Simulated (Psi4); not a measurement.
**O2 (oxygen): a chain of runs**

We compute a geometry optimisation (UCAM-B3LYP-D3(BJ)/6-31G*), then vibrational wavenumbers of O2 (oxygen). The job is set up through an ASE script.

The calculation is run with Psi4 1.11.

**What was measured.**

From Huber and Herzberg, Constants of Diatomic Molecules, for the gas: bond length 1.20752 Å.

The results are compared with them further down.

### 1 The structure to begin with

O2 has 2 atoms, charge 0, and is taken as a triplet. As SMILES, `O=O`. All atoms were displaced at random from a relaxed shape. The run starts from this shape.

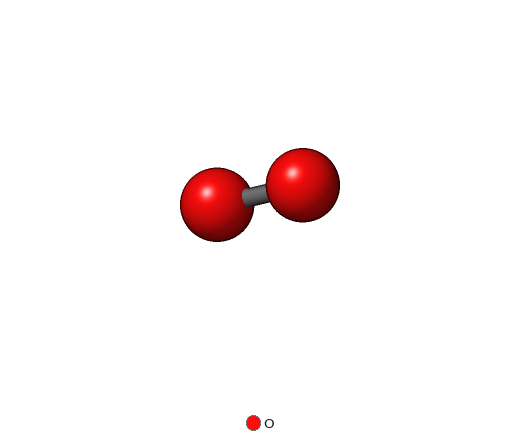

The structure, seen from a chosen angle (oxygen red).

### 2 A structure relaxation at UCAM-B3LYP-D3(BJ)/6-31G(d) (density fitting, Cartesian functions) (run 1)

The input, o2.xyz:

```xyz
2
O2
O      0.518826    -0.138028     0.179684
O     -0.445091     0.170060    -0.201686
```

The input, run.py:

```python
import numpy as np
from ase.calculators.psi4 import Psi4
from ase.io import read
from ase.optimize import LBFGS

mol = read('o2.xyz')
calc = Psi4(atoms=mol, method='cam-b3lyp-d3(bj)', basis='6-31G*', memory='1600MB', num_threads=1, charge=0, multiplicity=3, label='calc', reference='uks')
mol.calc = calc

opt = LBFGS(mol)
done = opt.run(fmax=0.01, steps=40)
print('converged:', done)
for s, p in zip(mol.symbols, mol.positions):
    print(f'{s:2s} {p[0]:12.6f} {p[1]:12.6f} {p[2]:12.6f}')
```

Started as:

```bash
$ python run.py
```

calc.dat:

```text
[...]
  Running in c1 symmetry.
[...]
  Nuclear repulsion =   28.101017213420299
[...]
  Multiplicity = 3
[...]
  Nalpha       = 9
  Nbeta        = 7
[...]
    Number of basis functions: 30
[...]
   @DF-UKS iter   1:  -150.25625646127662   -4.57727e-01   6.72179e-03 DIIS/ADIIS
[...]
   @DF-UKS iter   8:  -150.27442066413619   -9.09495e-13   3.60293e-09 DIIS
[...]
   @S^2 Observed:                2.006900031E+00
[...]
    Orbital Energies [Eh]
    ---------------------
    Alpha Occupied:
       1A    -19.386182     2A    -19.386032     3A     -1.390324
       4A     -0.912925     5A     -0.637474     6A     -0.637474
       7A     -0.618332     8A     -0.376016     9A     -0.376016
    Alpha Virtual:
      10A      0.273632    11A      0.731307    12A      0.773331
      13A      0.841519    14A      0.841519    15A      0.916529
      16A      0.961577    17A      0.961577    18A      1.342464
      19A      1.560790    20A      1.560790    21A      1.581353
      22A      1.581353    23A      1.970647    24A      1.970647
      25A      2.490619    26A      2.620739    27A      2.620739
[...]
  @DF-UKS Final Energy:  -150.27442066413619
   => Energetics <=
    Nuclear Repulsion Energy =             28.1010172134202989
    One-Electron Energy =                -261.8771228697463016
    Two-Electron Energy =                  96.0934337434724313
    DFT Exchange-Correlation Energy =     -12.5915730395177636
    Empirical Dispersion Energy =          -0.0001757117648629
    VV10 Nonlocal Energy =                  0.0000000000000000
    Total Energy =                       -150.2744206641361586
  UHF NO Occupations:
  HONO-2 :    7  A 1.9987547
  HONO-1 :    8  A 1.0000000
[...]
 Multipole Moments:
 ------------------------------------------------------------------------------------
     Multipole            Electronic (a.u.)      Nuclear  (a.u.)        Total (a.u.)
 ------------------------------------------------------------------------------------
 L = 1.  Multiply by 2.5417464519 to convert [e a0] to [Debye]
 Dipole X            :         -0.0000000            0.0000000           -0.0000000
 Dipole Y            :          0.0000000           -0.0000000            0.0000000
 Dipole Z            :         -0.0000000            0.0000000           -0.0000000
 Magnitude           :                                                    0.0000000
[...]
  -Total Gradient:
     Atom            X                  Y                   Z
    ------   -----------------  -----------------  -----------------
       1       -0.000008029296     0.000002566351    -0.000003176772
       2        0.000008029296    -0.000002566351     0.000003176772
[...]
```

On the terminal:

```text
Step     Time          Energy          fmax
LBFGS:    0 hh:mm:ss    -4088.263567       17.098467
LBFGS:    1 hh:mm:ss    -4087.295584       10.114541
LBFGS:    2 hh:mm:ss    -4088.637518        7.301316
LBFGS:    3 hh:mm:ss    -4083.435778       60.980505
LBFGS:    4 hh:mm:ss    -4088.906412        5.645283
LBFGS:    5 hh:mm:ss    -4089.049740        4.116210
LBFGS:    6 hh:mm:ss    -4089.153944        2.035368
LBFGS:    7 hh:mm:ss    -4089.174388        0.388944
LBFGS:    8 hh:mm:ss    -4089.175265        0.029078
LBFGS:    9 hh:mm:ss    -4089.175270        0.000463
converged: True
O      0.573985    -0.155658     0.201507
O     -0.500250     0.187690    -0.223509
```

Wall time 11 s (1 thread of Intel Xeon 6975P-C (Granite Rapids), shared host); peak memory 0.31 GiB.

Steps, from the record of the run:

| step | energy from the first frame kept (eV) | largest force (eV/Å) |
| --- | --- | --- |
| 0 | 0.0000 | 17.0985 |
| 1 | 0.9680 | 10.1145 |
| 2 | -0.3739 | 7.3013 |
| 3 | 4.8278 | 60.9805 |
| 4 | -0.6428 | 5.6453 |
| 5 | -0.7862 | 4.1162 |
| 6 | -0.8904 | 2.0354 |
| 7 | -0.9108 | 0.3889 |
| 8 | -0.9117 | 0.0291 |
| 9 | -0.9117 | 0.0005 |

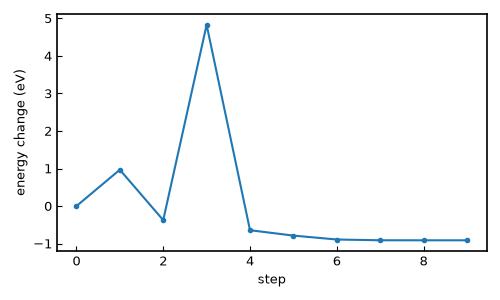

Energy along the run.

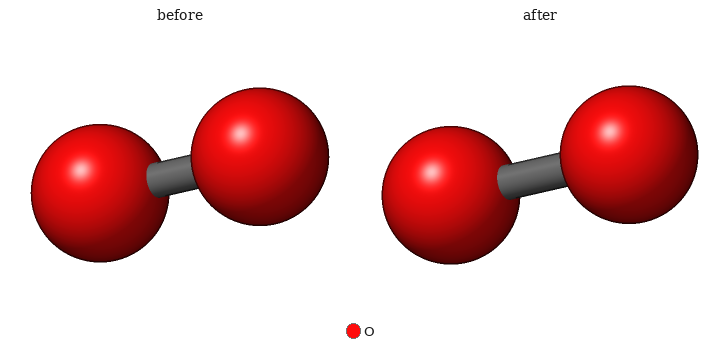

Before and after, at one scale.

After the run. Bond lengths: O1–O2 1.205 Å.

### 3 Vibrational wavenumbers at UCAM-B3LYP-D3(BJ)/6-31G(d) (density fitting, Cartesian functions) (run 2)

The input, run_ase.py:

```python
import numpy as np
from ase.calculators.psi4 import Psi4
from ase import Atoms
from ase.vibrations import Vibrations

a = Atoms(['O', 'O'], positions=[
    [0.573985, -0.155658, 0.201507],
    [-0.500250, 0.187690, -0.223509],
])
calc = Psi4(atoms=a, method='cam-b3lyp-d3bj2b', basis='6-31G*', memory='1600MB', num_threads=1, charge=0, multiplicity=3, label='o2', reference='uks')
a.calc = calc

vib = Vibrations(a, delta=0.02)
vib.run()
vib.summary()
```

Started as:

```bash
$ python run_ase.py
```

o2.dat:

```text
[...]
  Running in c1 symmetry.
[...]
  Nuclear repulsion =   28.262983447204501
[...]
  Multiplicity = 3
[...]
  Nalpha       = 9
  Nbeta        = 7
[...]
    Number of basis functions: 30
[...]
   @DF-UKS iter   1:  -150.25611796414051   -4.40903e-01   6.74776e-03 DIIS/ADIIS
[...]
   @DF-UKS iter   8:  -150.27434249719292   -8.52651e-13   2.72587e-09 DIIS
[...]
   @S^2 Observed:                2.006839724E+00
[...]
    Orbital Energies [Eh]
    ---------------------
    Alpha Occupied:
       1A    -19.385383     2A    -19.385225     3A     -1.395886
       4A     -0.910744     5A     -0.639826     6A     -0.639826
       7A     -0.619423     8A     -0.373719     9A     -0.373719
    Alpha Virtual:
      10A      0.282762    11A      0.731215    12A      0.774048
      13A      0.841066    14A      0.841066    15A      0.914047
      16A      0.961693    17A      0.961693    18A      1.345574
      19A      1.564328    20A      1.564328    21A      1.578622
      22A      1.578622    23A      1.973848    24A      1.973848
      25A      2.504234    26A      2.627872    27A      2.627872
[...]
  @DF-UKS Final Energy:  -150.27434249719292
   => Energetics <=
    Nuclear Repulsion Energy =             28.2629834472045012
    One-Electron Energy =                -262.1863975503198958
    Two-Electron Energy =                  96.2458622295179680
    DFT Exchange-Correlation Energy =     -12.5966149102886860
    Empirical Dispersion Energy =          -0.0001757133068113
    VV10 Nonlocal Energy =                  0.0000000000000000
    Total Energy =                       -150.2743424971929187
  UHF NO Occupations:
  HONO-2 :    7  A 1.9987687
  HONO-1 :    8  A 1.0000000
[...]
 Multipole Moments:
 ------------------------------------------------------------------------------------
     Multipole            Electronic (a.u.)      Nuclear  (a.u.)        Total (a.u.)
 ------------------------------------------------------------------------------------
 L = 1.  Multiply by 2.5417464519 to convert [e a0] to [Debye]
 Dipole X            :         -0.0000000            0.0000000           -0.0000000
 Dipole Y            :          0.0000000            0.0000000            0.0000000
 Dipole Z            :         -0.0000000            0.0000000           -0.0000000
 Magnitude           :                                                    0.0000000
[...]
  -Total Gradient:
     Atom            X                  Y                   Z
    ------   -----------------  -----------------  -----------------
       1       -0.010831086542     0.003461842062    -0.004083616116
       2        0.010831086542    -0.003461842062     0.004083616116
[...]
```

Standard output:

```text
---------------------
  #    meV     cm^-1
---------------------
  0    3.5i     28.0i
  1    0.9i      7.3i
  2    0.0i      0.0i
  3    0.0i      0.0i
  4    0.0       0.0
  5  214.3    1728.1
---------------------
Zero-point energy: 0.107 eV
```

It took 14 s on 1 thread of Intel Xeon 6975P-C (Granite Rapids), shared host; peak memory 0.36 GiB.

### 4 Results

```
                                                           quantity          value
           run 1, UCAM-B3LYP-D3(BJ)/6-31G*: total energy at the end  -150.27442 Eh
                     run 1, UCAM-B3LYP-D3(BJ)/6-31G*: dipole moment         0.00 D
run 1, UCAM-B3LYP-D3(BJ)/6-31G*: HOMO energy (highest over α and β)      -10.23 eV
 run 1, UCAM-B3LYP-D3(BJ)/6-31G*: LUMO energy (lowest over α and β)       -1.24 eV
                       run 1, UCAM-B3LYP-D3(BJ)/6-31G*: bond length        1.205 Å
                 run 1, UCAM-B3LYP-D3(BJ)/6-31G*: dispersion energy   -0.46 kJ/mol
                              run 1, UCAM-B3LYP-D3(BJ)/6-31G*: ⟨S²⟩          2.007
```

In words: The optimisation (run 1, UCAM-B3LYP-D3(BJ)/6-31G*) took 9 steps and changed the energy by -0.912 eV. The measured bond length is 1.208 Å (Huber and Herzberg, Constants of Diatomic Molecules); the computed value is 0.002 Å (0.2 %) too low.
